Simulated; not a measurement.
NiO

```cif
data_structure
_symmetry_space_group_name_H-M 'P 1'
_symmetry_Int_Tables_number 1
_cell_length_a 4.1154
_cell_length_b 4.1154
_cell_length_c 4.1154
_cell_angle_alpha 90.000
_cell_angle_beta 90.000
_cell_angle_gamma 90.000
_cell_volume 69.70
loop_
_atom_site_label
_atom_site_type_symbol
_atom_site_fract_x
_atom_site_fract_y
_atom_site_fract_z
_atom_site_occupancy
Ni1 Ni 0.00000 0.00000 0.00000 1
Ni2 Ni 0.50000 0.50000 0.00000 1
Ni3 Ni 0.50000 0.00000 0.50000 1
Ni4 Ni 0.00000 0.50000 0.50000 1
O1 O 0.50000 0.00000 0.00000 1
O2 O 0.00000 0.50000 0.00000 1
O3 O 0.00000 0.00000 0.50000 1
O4 O 0.50000 0.50000 0.50000 1
```

Space group Fm-3m; computed pressure about 19 GPa in this cell; spin-polarised.

Computed with Kohn-Sham DFT of a periodic cell, rPW86-PBE with rVV10, built-in PAW.

Core electrons are frozen (PAW), and the valence fields are smoothed inside the atomic spheres.

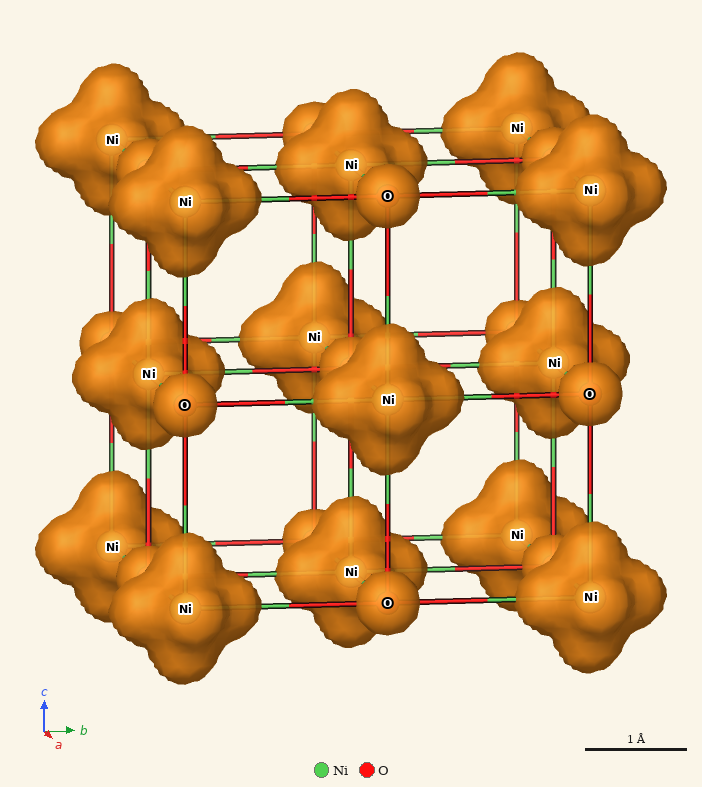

Figure 1. Isosurface of the magnetisation density (up minus down) at +0.3 e/Å³ (orange), seen slightly off an axis. Sticks mark near contacts.

### Where is the spin, and how is it ordered?

The spin density sits on Ni: +1.3 μB (×4) in one cell of 8 atoms, with smaller moments on O (up to +0.24 μB): parallel moments, as they must be, since the calculation's own cell holds one magnetic site. The cell of the calculation (2 atoms) carries 1.6 μB of net spin moment.

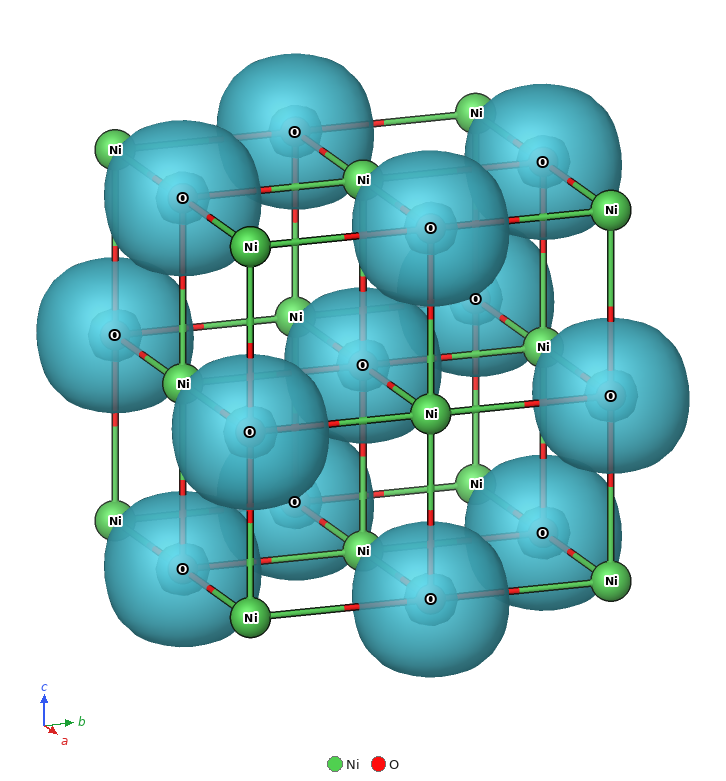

Figure 2. Isosurface of the electron localisation function at 0.6 (cyan), seen slightly off an axis. Core shells and regions of very low density are left out. Sticks mark near contacts.

### What do the ELF domains correspond to?

The surface consists of four regions wrapped around O (the valence shell of each), counted in one cell of 8 atoms. Any copies at cell faces, edges or corners count once. Along the contacts the grid gives the following. Ni–O (2.06 Å): the ELF peaks at about 0.80 in the valence shell of O, 0.6 Å from its nucleus, and is about 0.15 at the midpoint; no shared electron pair shows on this line.

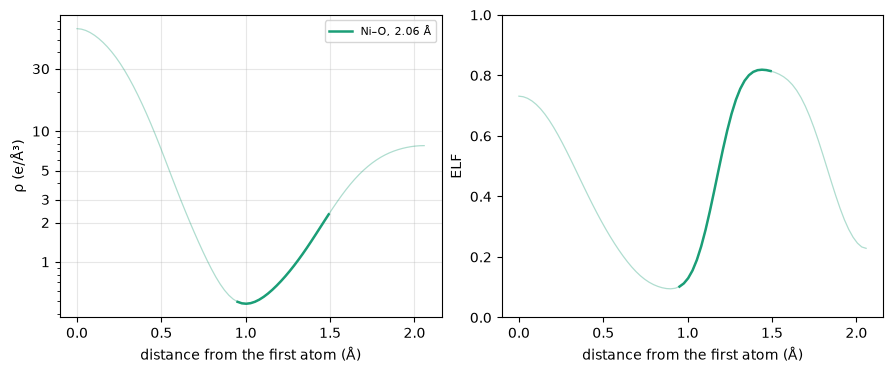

Figure 3. Valence charge density (pseudo) and ELF along straight lines between neighbouring atoms. Thin, pale parts lie inside the atomic spheres.

### What can be read from the curves?

Ni–O (2.06 Å): the density is about 0.48 e/Å³ at the midpoint; the ELF peaks at about 0.80 in the valence shell of O, 0.6 Å from its nucleus, and is about 0.15 at the midpoint; no shared electron pair shows on this line.

### Does the calculation give a band gap?

It is metallic or semimetallic at this level of theory: no gap opens; semilocal functionals without U, or without the true magnetic order, often close the gap of such compounds.

Timing: the run behind this (2 atoms in its input) took 3.1 s of wall time on 2 threads of Arm Neoverse V1, with a peak memory of 0.32 GiB. Command: `dft run input.yaml --threads 2 --pin off --max-ram 5120MiB --backend cpu --events-out ev --progress --plain --runs-dir out`. The host was shared with other jobs. The program was a development build.
